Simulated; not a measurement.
# P₂H₄ (triplet): correlated methods under varied settings

What do other methods and options give for P₂H₄ (triplet) at this geometry, and how long do they take?

Computed with an electronic-structure code, Gaussian basis. Level: the settings change from run to run.

27 further runs of the same task are left out: 4 for a known fault of the program, 6 that didn't finish, 17 set aside as unsound or not needed.

## (1) What is computed

The geometry is a PBE0/def2-TZVP stationary point (not a proven minimum).

6 atoms, charge 0, spin multiplicity 3.

Atoms are counted from 1 here; the program's logs count them from 0.

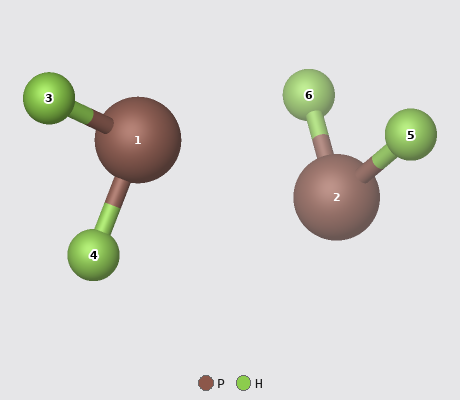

The geometry (phosphorus brown, hydrogen green); atoms are numbered from 1 in the order of the file.

## (2) CCSD(T)/def2-SVP

File in.yaml:

```yaml
crystal:
  periodic: [false, false, false]
  atoms:
    - {symbol: P, position_ang: [0.000410, 0.075491, 1.482258]}
    - {symbol: P, position_ang: [-0.001097, -0.100946, -1.530751]}
    - {symbol: H, position_ang: [0.001413, 0.336220, 2.890757]}
    - {symbol: H, position_ang: [-0.002702, -1.330867, 1.673933]}
    - {symbol: H, position_ang: [1.033146, 0.875712, -1.536829]}
    - {symbol: H, position_ang: [-1.010723, 0.901145, -1.537658]}
basis:
  gaussian: {orbitals: def2-SVP, point_charges: [{charge: -1.00, position_ang: [5.299, 0.249, -0.278]}]}
magnetization: {spin_polarized: false, initial_magnetization: 2}
hamiltonian: {xc: {name: B3LYP}}
correlation: {method: ccsd_t, electrons: outside_noble_gas, diis_vectors: 4}
```

On the command line:

```
$ dft run in.yaml --threads 1 --pin off --events-out ev --progress --plain --max-ram 2393MiB
```

The log of the run, shortened:

```text
Functional definition: B3LYP
  name "B3LYP"
  cite "Stephens, Devlin, Chabalowski & Frisch, J. Phys. Chem. 98, 11623 (1994) doi:10.1021/j100096a001"
  cite "Becke, Phys. Rev. A 38, 3098 (1988) doi:10.1103/PhysRevA.38.3098"
  cite "Lee, Yang & Parr, Phys. Rev. B 37, 785 (1988) doi:10.1103/PhysRevB.37.785"
  cite "Vosko, Wilk & Nusair, Can. J. Phys. 58, 1200 (1980) doi:10.1139/p80-159"
[...]
532 factors; integrals over basis functions are off by at most 1.3e-3 eV
[...]
mean field -18635.26389611 eV, -684.8333167464 hartree, gradient 3.3e-6 eV, S^2 2.000000; 0 other end points of the search recorded, 0 dependent functions left out
10 core orbitals not correlated: weight in the atoms' cores, before any rotation towards them, 1.000 or more for the frozen orbitals, at most 0.000 for the correlated occupied ones
reference -18598.94709299 eV, -683.4986988481 hartree; 8, 6 occupied and 38, 40 virtual orbitals, 532 factors
second order -6.24902243 eV of doubles, -0.34116310 eV of singles
cycle   1  -7.43766000 eV  change   -8.5e-1 eV  update   6.7e-2
[...]
cycle  10  -7.75725406 eV  change   -1.6e-6 eV  update   1.3e-5
perturbative correction -0.18905709 eV, -0.0069477200 hartree
Total energy: -18606.89340414 eV, -683.7907203967 hartree
```

Wall time 8 s (1 thread of Intel Xeon at 2.50GHz, shared host).

From the report: correlation -7.9463 eV; T1 0.022; largest double amplitude 0.05. The orbitals are Kohn-Sham ones, so correlation energy and T1 don't compare with those on Hartree-Fock orbitals.

## (3) CCSD on UHF/6-31G*

in.yaml, as its differences from that of step 2:

```diff
@@ -10,5 +10,6 @@
 basis:
-  gaussian: {orbitals: def2-SVP, point_charges: [{charge: -1.00, position_ang: [5.299, 0.249, -0.278]}]}
-magnetization: {spin_polarized: false, initial_magnetization: 2}
-hamiltonian: {xc: {name: B3LYP}}
-correlation: {method: ccsd_t, electrons: outside_noble_gas, diis_vectors: 4}
+  gaussian: {orbitals: "6-31G*"}
+magnetization: {spin_polarized: true, initial_magnetization: 2}
+correlation: {method: ccsd, electrons: outside_noble_gas}
+scf: {lower_state_search: off}
+output: {forces: true}
```

Launched as before.

The log of the run, shortened:

```text
Functional definition: HF
  name "HF"
  cite "Fock, Z. Phys. 61, 126 (1930) doi:10.1007/BF01340294"
  parent pbe
[...]
458 factors; integrals over basis functions are off by at most 9.8e-4 eV
[...]
mean field -18604.15360524 eV, -683.6900346442 hartree, gradient 6.7e-6 eV, S^2 2.029762; 0 other end points of the search recorded, 0 dependent functions left out
10 core orbitals not correlated: weight in the atoms' cores, before any rotation towards them, 1.000 or more for the frozen orbitals, at most 0.000 for the correlated occupied ones
reference -18604.15360524 eV, -683.6900346442 hartree; 8, 6 occupied and 28, 30 virtual orbitals, 458 factors
second order -4.81110391 eV of doubles, -0.00000000 eV of singles
cycle   1  -5.70373727 eV  change   -8.9e-1 eV  update   7.5e-2
[...]
cycle  13  -6.09345961 eV  change    1.7e-6 eV  update   1.8e-6
[...]
Total energy: -18610.24706484 eV, -683.9139651544 hartree
Atom 0 at     0.000410     0.075491     1.482258 Å, force     0.000219     0.109294     0.401909 eV/Å
Atom 1 at    -0.001097    -0.100946    -1.530751 Å, force    -0.001814    -0.117259    -0.418346 eV/Å
Atom 2 at     0.001413     0.336220     2.890757 Å, force     0.000285     0.040550     0.042868 eV/Å
Atom 3 at    -0.002702    -1.330867     1.673933 Å, force    -0.000472    -0.136437    -0.003236 eV/Å
Atom 4 at     1.033146     0.875712    -1.536829 Å, force     0.119373     0.050816    -0.011568 eV/Å
Atom 5 at    -1.010723     0.901145    -1.537658 Å, force    -0.117591     0.053037    -0.011627 eV/Å
Dipole moment:     0.001847     0.074835     0.223622 e Å
Checks for a lower state left out: starts, cluster_reference, orbital_swaps, neighbouring_geometries, increment
```

Wall time 7 s (1 thread of Intel Xeon at 2.50GHz, shared host).

From the report: ⟨S²⟩ of the determinant 2.030 (pure triplet: 2.00); correlation -6.0935 eV; T1 0.013; largest double amplitude 0.06.

## (4) CCSD(T)/cc-pVDZ

in.yaml, as its differences from that of step 3:

```diff
@@ -10,6 +10,6 @@
 basis:
-  gaussian: {orbitals: "6-31G*"}
+  gaussian: {orbitals: cc-pVDZ}
 magnetization: {spin_polarized: true, initial_magnetization: 2}
-correlation: {method: ccsd, electrons: outside_noble_gas}
-scf: {lower_state_search: off}
-output: {forces: true}
+hamiltonian: {xc: {name: B3LYP}}
+correlation: {method: ccsd_t, electrons: valence, diis_vectors: 4}
+scf: {lower_state_search: full}
```

Launched as before.

The log of the run, shortened:

```text
Functional definition: B3LYP
  name "B3LYP"
  cite "Stephens, Devlin, Chabalowski & Frisch, J. Phys. Chem. 98, 11623 (1994) doi:10.1021/j100096a001"
  cite "Becke, Phys. Rev. A 38, 3098 (1988) doi:10.1103/PhysRevA.38.3098"
  cite "Lee, Yang & Parr, Phys. Rev. B 37, 785 (1988) doi:10.1103/PhysRevB.37.785"
  cite "Vosko, Wilk & Nusair, Can. J. Phys. 58, 1200 (1980) doi:10.1139/p80-159"
[...]
562 factors; integrals over basis functions are off by at most 1.4e-3 eV
[...]
mean field -18641.09885623 eV, -685.0477475757 hartree, gradient 7.5e-6 eV, S^2 2.008219; 6 other end points of the search recorded, 0 dependent functions left out
10 core orbitals not correlated: weight in the atoms' cores, before any rotation towards them, 1.000 or more for the frozen orbitals, at most 0.000 for the correlated occupied ones
reference -18604.98169054 eV, -683.7204662180 hartree; 8, 6 occupied and 38, 40 virtual orbitals, 562 factors
second order -6.29594752 eV of doubles, -0.22094335 eV of singles
cycle   1  -7.37259027 eV  change   -8.6e-1 eV  update   6.7e-2
[...]
cycle  10  -7.69247539 eV  change    1.3e-6 eV  update   1.3e-5
perturbative correction -0.18920475 eV, -0.0069531464 hartree
Total energy: -18612.86337069 eV, -684.0101126208 hartree
```

Wall time 19 s (1 thread of Intel Xeon at 2.50GHz, shared host).

From the report: ⟨S²⟩ of the determinant 2.008 (pure triplet: 2.00); correlation -7.8817 eV; T1 0.015; largest double amplitude 0.05. The orbitals are Kohn-Sham ones, so correlation energy and T1 don't compare with those on Hartree-Fock orbitals.

## (5) HF/cc-pVDZ

in.yaml, as its differences from that of step 4:

```diff
@@ -11,5 +11,5 @@
   gaussian: {orbitals: cc-pVDZ}
-magnetization: {spin_polarized: true, initial_magnetization: 2}
-hamiltonian: {xc: {name: B3LYP}}
-correlation: {method: ccsd_t, electrons: valence, diis_vectors: 4}
+magnetization: {spin_polarized: false, initial_magnetization: 2}
+hamiltonian: {xc: hf}
 scf: {lower_state_search: full}
+output: {forces: true, orbitals: {seedname: orbitals}}
```

The command is unchanged.

The log of the run, shortened:

```text
Functional definition: HF
  name "HF"
  cite "Fock, Z. Phys. 61, 126 (1930) doi:10.1007/BF01340294"
  parent pbe
[...]
562 factors; integrals over basis functions are off by at most 1.4e-3 eV
[...]
mean field -18605.13763451 eV, -683.7261970529 hartree, gradient 3.0e-5 eV, S^2 2.000000; 5 other end points of the search recorded, 0 dependent functions left out
[...]
reference -18605.13763451 eV, -683.7261970529 hartree; 18, 16 occupied and 38, 40 virtual orbitals, 562 factors
Total energy: -18605.13763451 eV, -683.7261970529 hartree
Atom 0 at     0.000410     0.075491     1.482258 Å, force    -0.000065    -0.011864     0.877000 eV/Å
Atom 1 at    -0.001097    -0.100946    -1.530751 Å, force     0.002449     0.202938    -0.658919 eV/Å
Atom 2 at     0.001413     0.336220     2.890757 Å, force     0.000336     0.053935    -0.105624 eV/Å
Atom 3 at    -0.002702    -1.330867     1.673933 Å, force    -0.000157     0.001609    -0.095611 eV/Å
Atom 4 at     1.033146     0.875712    -1.536829 Å, force     0.057468    -0.123690    -0.008499 eV/Å
Atom 5 at    -1.010723     0.901145    -1.537658 Å, force    -0.060030    -0.122929    -0.008349 eV/Å
Dipole moment:     0.001506     0.061366     0.179598 e Å
```

Run time: 4.4 s. Hardware: 1 thread of Intel Xeon at 2.50GHz, shared host.

## (6) MRCISD+Q(6,4)/STO-3G

in.yaml, as its differences from that of step 5:

```diff
@@ -10,6 +10,4 @@
 basis:
-  gaussian: {orbitals: cc-pVDZ}
+  gaussian: {orbitals: STO-3G}
 magnetization: {spin_polarized: false, initial_magnetization: 2}
-hamiltonian: {xc: hf}
-scf: {lower_state_search: full}
-output: {forces: true, orbitals: {seedname: orbitals}}
+correlation: {method: fic_mrcisd_q, electrons: outside_noble_gas, active_space: {window: {electrons: 6, orbitals: 4}}}
```

Launched as before.

The log of the run, shortened:

```text
Functional definition: HF
  name "HF"
  cite "Fock, Z. Phys. 61, 126 (1930) doi:10.1007/BF01340294"
  parent pbe
[...]
240 factors; integrals over basis functions are off by at most 1.5e-5 eV
[...]
mean field -18396.21663187 eV, -676.0484918177 hartree, gradient 5.0e-6 eV, S^2 2.000000; 0 other end points of the search recorded, 0 dependent functions left out
reference -18396.21663187 eV, -676.0484918177 hartree; 18, 16 occupied and 4, 6 virtual orbitals, 240 factors
state -18396.21710925 eV, -676.0485093611 hartree
contracted CI cycle   1: correlation 0.00000000 eV, 0.0000000000 hartree, residual 9.21e0 eV
contracted CI cycle   2: correlation -2.28233494 eV, -0.0838742620 hartree, residual 1.61e0 eV
contracted CI cycle   3: correlation -2.35770412 eV, -0.0866440281 hartree, residual 3.56e-1 eV
contracted CI cycle   4: correlation -2.36116407 eV, -0.0867711790 hartree, residual 8.94e-2 eV
contracted CI cycle   5: correlation -2.36139780 eV, -0.0867797684 hartree, residual 2.65e-2 eV
contracted CI cycle   6: correlation -2.36141549 eV, -0.0867804188 hartree, residual 7.45e-3 eV
contracted CI cycle   7: correlation -2.36141694 eV, -0.0867804719 hartree, residual 2.15e-3 eV
contracted CI cycle   8: correlation -2.36141706 eV, -0.0867804763 hartree, residual 6.13e-4 eV
state -18396.21710925 eV, -676.0485093611 hartree; corrected -18398.74496359 eV, -676.1414062947 hartree
WARN: 2 active orbitals are nearly empty or full. The corrections depend on them more than the energy does, and are more stable in an active space without them
Total energy: -18398.74496359 eV, -676.1414062947 hartree
```

Run time: 1.2 s. Hardware: 1 thread of Intel Xeon at 2.50GHz, shared host.

From the report: 16 determinants; active occupations 2.00, 2.00, 1.00, 1.00. The report marks this result as in doubt.

## (7) CCSD/6-31G*

in.yaml, as its differences from that of step 6:

```diff
@@ -10,4 +10,7 @@
 basis:
-  gaussian: {orbitals: STO-3G}
-magnetization: {spin_polarized: false, initial_magnetization: 2}
-correlation: {method: fic_mrcisd_q, electrons: outside_noble_gas, active_space: {window: {electrons: 6, orbitals: 4}}}
+  gaussian: {orbitals: "6-31G*"}
+magnetization: {spin_polarized: true, initial_magnetization: 2}
+hamiltonian: {xc: {name: PBE0}}
+correlation: {method: ccsd, electrons: outside_noble_gas}
+accuracy: high
+scf: {lower_state_search: off}
```

Same command.

The log of the run, shortened:

```text
Functional definition: PBE0
  name "PBE0"
  cite "Adamo & Barone, J. Chem. Phys. 110, 6158 (1999) doi:10.1063/1.478522"
  cite "Perdew, Burke & Ernzerhof, Phys. Rev. Lett. 77, 3865 (1996) doi:10.1103/PhysRevLett.77.3865"
  parent pbe
[...]
891 factors; integrals over basis functions are off by at most 4.1e-9 eV
[...]
mean field -18631.63902298 eV, -684.7001051160 hartree, gradient 5.5e-8 eV, S^2 2.010210; 0 other end points of the search recorded, 0 dependent functions left out
10 core orbitals not correlated: weight in the atoms' cores, before any rotation towards them, 1.000 or more for the frozen orbitals, at most 0.000 for the correlated occupied ones
reference -18603.82082423 eV, -683.6778051678 hartree; 8, 6 occupied and 28, 30 virtual orbitals, 891 factors
second order -5.04507335 eV of doubles, -0.17166849 eV of singles
cycle   1  -5.99285068 eV  change   -7.8e-1 eV  update   6.9e-2
[...]
cycle  22  -6.32728442 eV  change  -2.2e-10 eV  update   1.6e-9
Total energy: -18610.14810865 eV, -683.9103285814 hartree
Checks for a lower state left out: stability, starts, cluster_reference, orbital_swaps, neighbouring_geometries, increment
```

It took 11 s on 1 thread of Intel Xeon at 2.50GHz, shared host.

From the report: ⟨S²⟩ of the determinant 2.010 (pure triplet: 2.00); correlation -6.3273 eV; T1 0.014; largest double amplitude 0.06. The orbitals are Kohn-Sham ones, so correlation energy and T1 don't compare with those on Hartree-Fock orbitals.

## (8) CCSD on ROHF/cc-pVDZ

in.yaml, as its differences from that of step 7:

```diff
@@ -10,7 +10,4 @@
 basis:
-  gaussian: {orbitals: "6-31G*"}
-magnetization: {spin_polarized: true, initial_magnetization: 2}
-hamiltonian: {xc: {name: PBE0}}
-correlation: {method: ccsd, electrons: outside_noble_gas}
-accuracy: high
-scf: {lower_state_search: off}
+  gaussian: {orbitals: cc-pVDZ}
+magnetization: {spin_polarized: false, initial_magnetization: 2}
+correlation: {method: ccsd, electrons: valence, diis_vectors: 1}
```

Launched as before.

The log of the run, shortened:

```text
Functional definition: HF
  name "HF"
  cite "Fock, Z. Phys. 61, 126 (1930) doi:10.1007/BF01340294"
  parent pbe
[...]
562 factors; integrals over basis functions are off by at most 1.4e-3 eV
[...]
mean field -18605.13763451 eV, -683.7261970529 hartree, gradient 2.7e-6 eV, S^2 2.000000; 2 other end points of the search recorded, 0 dependent functions left out
determinant -18605.13763451 eV, -683.7261970529 hartree, with singles and doubles -18612.78001868 eV, -684.0070494910 hartree
determinant -18601.97276530 eV, -683.6098902546 hartree, with singles and doubles -18609.69185457 eV, -683.8935615531 hartree
determinant -18601.74785808 eV, -683.6016250668 hartree, with singles and doubles -18609.50017452 eV, -683.8865174413 hartree
10 core orbitals not correlated: weight in the atoms' cores, before any rotation towards them, 1.000 or more for the frozen orbitals, at most 0.000 for the correlated occupied ones
reference -18605.13763451 eV, -683.7261970529 hartree; 8, 6 occupied and 38, 40 virtual orbitals, 562 factors
second order -6.14696454 eV of doubles, -0.14773229 eV of singles
cycle   1  -7.64234578 eV  change    3.8e-5 eV  update   6.1e-4
[...]
cycle   7  -7.64244389 eV  change   -7.7e-6 eV  update   1.6e-5
Total energy: -18612.78007839 eV, -684.0070516855 hartree
```

Run time: 10 s. Hardware: 1 thread of Intel Xeon at 2.50GHz, shared host.

From the report: correlation -7.6424 eV; T1 0.019; largest double amplitude 0.06.

## (9) CCSD(T) on ROHF/def2-mTZVP

in.yaml, as its differences from that of step 8:

```diff
@@ -10,4 +10,4 @@
 basis:
-  gaussian: {orbitals: cc-pVDZ}
+  gaussian: {orbitals: def2-mTZVP, fitting: {mean_field: def2-universal-jkfit}}
 magnetization: {spin_polarized: false, initial_magnetization: 2}
-correlation: {method: ccsd, electrons: valence, diis_vectors: 1}
+correlation: {method: ccsd_t, electrons: outside_noble_gas}
```

Launched as before.

The log of the run, shortened:

```text
Functional definition: HF
  name "HF"
  cite "Fock, Z. Phys. 61, 126 (1930) doi:10.1007/BF01340294"
  parent pbe
[...]
328 factors; integrals over basis functions are off by at most 7.1e-1 eV
[...]
mean field -18604.99491969 eV, -683.7209523803 hartree, gradient 1.7e-6 eV, S^2 2.000000; 1 other end points of the search recorded, 0 dependent functions left out
determinant -18604.99491969 eV, -683.7209523803 hartree, with singles and doubles -18611.47662458 eV, -683.9591506412 hartree
determinant -18601.61212514 eV, -683.5966369733 hartree, with singles and doubles -18608.20050080 eV, -683.8387553130 hartree
10 core orbitals not correlated: weight in the atoms' cores, before any rotation towards them, 1.000 or more for the frozen orbitals, at most 0.000 for the correlated occupied ones
reference -18604.99491969 eV, -683.7209523803 hartree; 8, 6 occupied and 38, 40 virtual orbitals, 328 factors
second order -5.07849919 eV of doubles, -0.13744977 eV of singles
cycle   1  -6.48168760 eV  change    1.7e-5 eV  update   6.1e-4
[...]
cycle   8  -6.48178729 eV  change    7.2e-6 eV  update   2.3e-6
perturbative correction -0.16152483 eV, -0.0059359280 hartree
Total energy: -18611.63823182 eV, -683.9650895977 hartree
```

Wall time 7.5 s (1 thread of Intel Xeon at 2.50GHz, shared host).

From the report: correlation -6.6433 eV; T1 0.019; largest double amplitude 0.05.

## (10) CCSD on UHF/def2-SVP

in.yaml, as its differences from that of step 9:

```diff
@@ -10,4 +10,5 @@
 basis:
-  gaussian: {orbitals: def2-mTZVP, fitting: {mean_field: def2-universal-jkfit}}
-magnetization: {spin_polarized: false, initial_magnetization: 2}
-correlation: {method: ccsd_t, electrons: outside_noble_gas}
+  gaussian: {orbitals: def2-SVP}
+magnetization: {spin_polarized: true, initial_magnetization: 2}
+correlation: {method: ccsd, electrons: valence}
+scf: {lower_state_search: off}
```

Launched as before.

The log of the run, shortened:

```text
Functional definition: HF
  name "HF"
  cite "Fock, Z. Phys. 61, 126 (1930) doi:10.1007/BF01340294"
  parent pbe
[...]
532 factors; integrals over basis functions are off by at most 1.3e-3 eV
[...]
mean field -18599.51727439 eV, -683.5196526283 hartree, gradient 7.5e-6 eV, S^2 2.031705; 0 other end points of the search recorded, 0 dependent functions left out
10 core orbitals not correlated: weight in the atoms' cores, before any rotation towards them, 1.000 or more for the frozen orbitals, at most 0.000 for the correlated occupied ones
reference -18599.51727439 eV, -683.5196526283 hartree; 8, 6 occupied and 38, 40 virtual orbitals, 532 factors
second order -5.89462049 eV of doubles, -0.00000000 eV of singles
cycle   1  -6.87918421 eV  change   -9.8e-1 eV  update   7.4e-2
[...]
cycle  11  -7.25823842 eV  change   -1.0e-6 eV  update   1.0e-5
Total energy: -18606.77551281 eV, -683.7863879703 hartree
Checks for a lower state left out: stability, starts, cluster_reference, orbital_swaps, neighbouring_geometries, increment
```

It took 3.7 s on 1 thread of Intel Xeon at 2.50GHz, shared host.

From the report: ⟨S²⟩ of the determinant 2.032 (pure triplet: 2.00); correlation -7.2582 eV; T1 0.013; largest double amplitude 0.05.

## (11) The runs in one table

Where basis and cores are those of an earlier UCCSDT(Q)/cc-pVDZ run (-18613.0018 eV), and the state is the same kind, the miss against it is given. † marks a result that the program doubts.

| level | correlated | functions | energy (eV) | from UCCSDT(Q) (meV) | time |
| --- | --- | --- | --- | --- | --- |
| CCSD(T)/def2-SVP (beside a point charge, on B3LYP orbitals) | outside noble gas | 56 | -18606.8934 |  | 8 s |
| CCSD on UHF/6-31G* | outside noble gas | 46 | -18610.2471 |  | 7 s |
| CCSD(T)/cc-pVDZ (on B3LYP orbitals) | valence | 56 | -18612.8634 | 138.4 | 19 s |
| HF/cc-pVDZ |  | 56 | -18605.1376 | 7864.2 | 4.4 s |
| MRCISD+Q(6,4)/STO-3G † | outside noble gas | 22 | -18398.7450 |  | 1.2 s |
| CCSD/6-31G* (on PBE0 orbitals) | outside noble gas | 46 | -18610.1481 |  | 11 s |
| CCSD on ROHF/cc-pVDZ | valence | 56 | -18612.7801 | 221.7 | 10 s |
| CCSD(T) on ROHF/def2-mTZVP | outside noble gas | 56 | -18611.6382 |  | 7.5 s |
| CCSD on UHF/def2-SVP | valence | 56 | -18606.7755 |  | 3.7 s |

## (12) Summary of results

```
quantity                                      value
    runs                                          9
quickest              MRCISD+Q(6,4)/STO-3G †, 1.2 s
 slowest  CCSD(T)/cc-pVDZ (on B3LYP orbitals), 19 s
```

In words: Total energies in different bases, with other cores or another treatment of relativity can't be set against each other. CCSD(T)/cc-pVDZ (on B3LYP orbitals) took 15 times as long as MRCISD+Q(6,4)/STO-3G †; the jobs differ in more than the method. Among the correlated runs with a miss given, it spans +138 to +222 meV. Hartree-Fock, CASSCF and CASCI lack dynamic correlation by design. Cores frozen from Kohn-Sham orbitals shift the total energy.
